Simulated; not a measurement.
**Energy of LuBi along a strain of the cell**

System: LuBi (2 atoms in the cell).
Method: Kohn-Sham DFT of a periodic cell, PBEsol, all-electron LAPW, scalar-relativistic, no spin polarisation.

The 5 runs differ only in the geometry, by a strain of the cell at fixed fractional positions. Against run 3, the strain is εzz = η. The structure derives from a Materials Project entry.

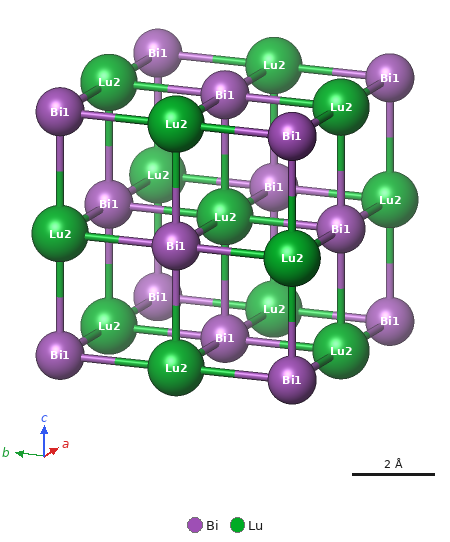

Figure 1. The structure of run 3 (ball-and-stick view of the cell 4 times as large as that of the calculation, set on its symmetry axes, seen at an oblique angle; atoms are numbered from 1 in the order of the input).

## Input of run 3
```yaml
crystal:
  lattice:
    - [0.0, 3.1019669897, 3.1019669897]
    - [3.1019669897, 0.0, 3.1019669897]
    - [3.1019669897, 3.1019669897, 0.0]
  atoms:
    - { symbol: Bi, position: [0.0, 0.0, 0.0] }
    - { symbol: Lu, position: [0.5, 0.5, 0.5] }
kpoints:
  mp_grid: { grid: [8, 8, 8] }
scf:
  occupations: { method: fermi_dirac, width: 0.05 }
hamiltonian:
  xc: pbesol
  pseudopotentials: { kind: all_electron, lapw: { basis_error: 0.001 } }
output:
  forces: true
  stress: true
  eigenvalues: true
```

Command:
```bash
dft run input.yaml --threads 1 --pin off --max-ram 3072MiB --backend cpu --events-out ev --progress --plain --runs-dir out
```

Lattice vectors (Å) and fractional positions of run 3:
```
   0.000000    3.101967    3.101967
   3.101967    0.000000    3.101967
   3.101967    3.101967    0.000000
Bi  0.000000  0.000000  0.000000
Lu  0.500000  0.500000  0.500000
```

Run 2 differs from it as follows:
```diff
-    - [0.0, 3.1019669897, 3.1019669897]
-    - [3.1019669897, 0.0, 3.1019669897]
+    - [0.0, 3.1019669897, 3.0399276499]
+    - [3.1019669897, 0.0, 3.0399276499]
```

## Results, with one run withheld

```tsv
run	strain parameter η (%)	free energy per atom, from the lowest run given (meV)	pressure (GPa)
1	−4.0000	8.18	0.71
2	−2.0000	?	?
3	0.0000	0.00	−1.92
4	2.0000	11.48	−2.87
5	4.0000	30.22	−3.64
```

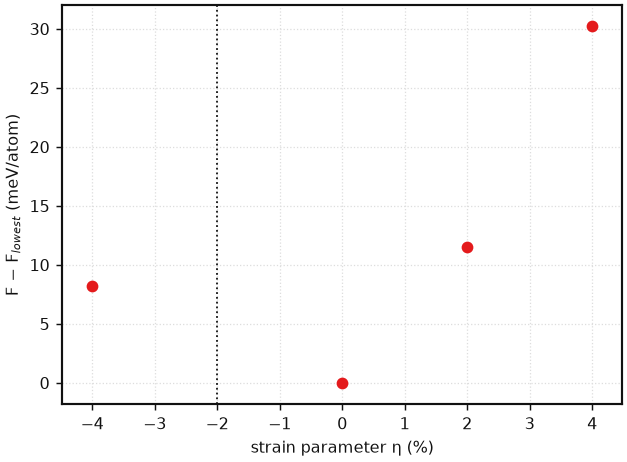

Figure 2. Free energy per atom of the runs given; the dotted line marks run 2.

What should run 2 give?

A quadratic polynomial in the coordinate, fitted to the 4 runs given, misses them by at most 0.68 meV per atom. With x = η − 0.5000, it reads F = 2.2027 + 3.971 x + 1.1734 x² (meV per atom). At run 2 it gives −0.39 meV per atom, and the run itself gives −2.03. The fit has its minimum at η = −1.1921 %. So low a polynomial doesn't follow these energies more closely.

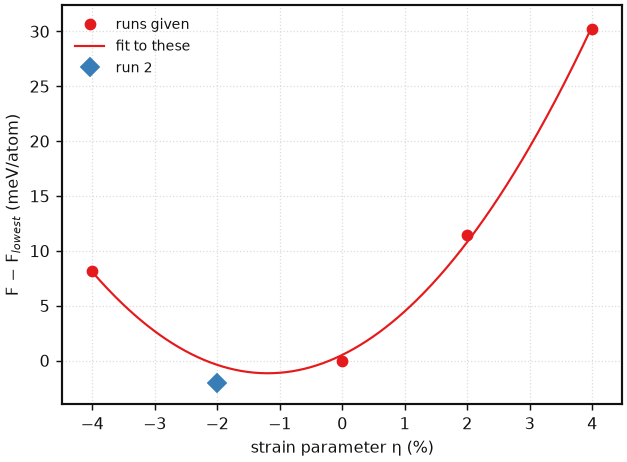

Figure 3. The fit and the withheld run.

## Output, shortened to warnings, some set-up lines, iterations and results (run 2)
```
Basis set: ecut = 227.30099617690138 eV, 459 PW (Γ), exchange–correlation at level 2
Symmetry: 16 space group operations
k-points: 59 of 512
Initial density: superposition of atomic densities (chi_scale 0.1, normalization cell, long waves kept (reshape's long-wave potential 0.00 eV rms))
[...]
SCF iter   1: F=—  HF=-981675.292926 eV  |F-HF|=—  |Δ(HF+E_count)|=         —  Δρ=2.07e-2  dr2=5.26e-1  ethr=7.30e-4  ⟨swp⟩=2.1  Hψ=15759  notcnv=0
SCF iter   2: F=—  HF=-981675.149417 eV  |F-HF|=—  |Δ(HF+E_count)|=   1.44e-1  Δρ=5.67e-3  dr2=1.17e-2  ethr=1.62e-5  ⟨swp⟩=2.0  Hψ=13405  notcnv=0
SCF iter   3: F=—  HF=-981675.118462 eV  |F-HF|=—  |Δ(HF+E_count)|=   3.10e-2  Δρ=4.25e-3  dr2=1.45e-2  ethr=1.62e-5  ⟨swp⟩=3.0  Hψ=8102  notcnv=0
SCF iter   4: F=—  HF=-981675.107930 eV  |F-HF|=—  |Δ(HF+E_count)|=         —  Δρ=2.42e-3  dr2=5.26e-3  ethr=1.62e-5  ⟨swp⟩=2.0  Hψ=7658  notcnv=0
SCF iter   5: F=—  HF=-981675.107334 eV  |F-HF|=—  |Δ(HF+E_count)|=   5.96e-4  Δρ=5.64e-4  dr2=1.76e-4  ethr=7.30e-6  ⟨swp⟩=2.0  Hψ=7676  notcnv=0
SCF iter   6: F=—  HF=-981675.107311 eV  |F-HF|=—  |Δ(HF+E_count)|=   2.27e-5  Δρ=9.68e-5  dr2=4.08e-6  ethr=2.45e-7  ⟨swp⟩=2.0  Hψ=7678  notcnv=0
SCF iter   7: F=—  HF=-981675.107314 eV  |F-HF|=—  |Δ(HF+E_count)|=   3.20e-6  Δρ=1.43e-5  dr2=7.18e-8  ethr=5.67e-9  ⟨swp⟩=2.1  Hψ=7680  notcnv=0
SCF iter   8: F=-981675.107315 eV  HF=-981675.107315 eV  |F-HF|=1.75e-9  |Δ(HF+E_count)|=   1.44e-7  Δρ=1.49e-6  dr2=8.27e-10  ethr=9.97e-11  ⟨swp⟩=3.0  Hψ=7827  notcnv=0
SCF 1 converged in 8 iterations: F = -981675.107315 eV  dr2 = 8.27e-10
SCF converged after 8 iterations
Free energy (F): -981675.107315 eV
Harris-Foulkes:  -981675.107315 eV  (|F-HF|=1.75e-9)
Internal energy: -981675.103320 eV  (E = F + TS)
E sigma→0 (E₀):  -981675.105317 eV
Entropy (-TS):   -0.003995 eV (-1.997 meV/atom)
Fermi energy:    15.757274 eV
--- Per-component energies (eV) ---
  E_band       = -4269.052179
  E_kinetic    = 1117124.177613
  E_xc         = -18738.445567
  E_electrostatic = -2080060.835366  (all electrons and nuclei)
  E_smearing   = -0.003995  (= −TS)
  E_closure    = 0.000000  (closes the sum)
  E_atoms      = -981664.396995  (free atoms, spherical and without spin; not in F)
  Σ components = -981675.107315   (vs F -981675.107315, Δ=0.00e0)
  Basis errors (estimates in eV, not in F): energy 3.4e-4 per atom: plane waves 3.0e-4 (1.7e-4 summed), levels above the bands 3.8e-73, relativity 2.9e-8, radial functions 3.6e-5, core shells 5.5e-7; eigenvalues (radial functions only) 2.2e-6; not estimated: angular momenta, meshes, grids; target …
--- Forces (eV/Å), atoms counted from 1 ---
  atom   1  Bi     0.00000000     0.00000000     0.00000000
  atom   2  Lu    -0.00000000    -0.00000000     0.00000000
  max |Σ_I F_I| component: 2.77e-30 eV/Å
--- Stress (GPa, compression-positive) ---
       -1.592294       0.000000      -0.000000
        0.000000      -1.592294      -0.000000
       -0.000000      -0.000000       0.958147
  P = ⅓ Tr σ = -0.7421 GPa (-7.421 kbar)
```

Notes: Spin–orbit coupling is left out, which matters for Bi.

Run times: 5 timed runs behind this (PBEsol single point; inputs of 2 atoms) took 7.4 to 16 s of wall time each (median 14 s), on one thread of Intel Xeon 6975P-C (Granite Rapids). The hosts were shared with other jobs. The program was a development build.
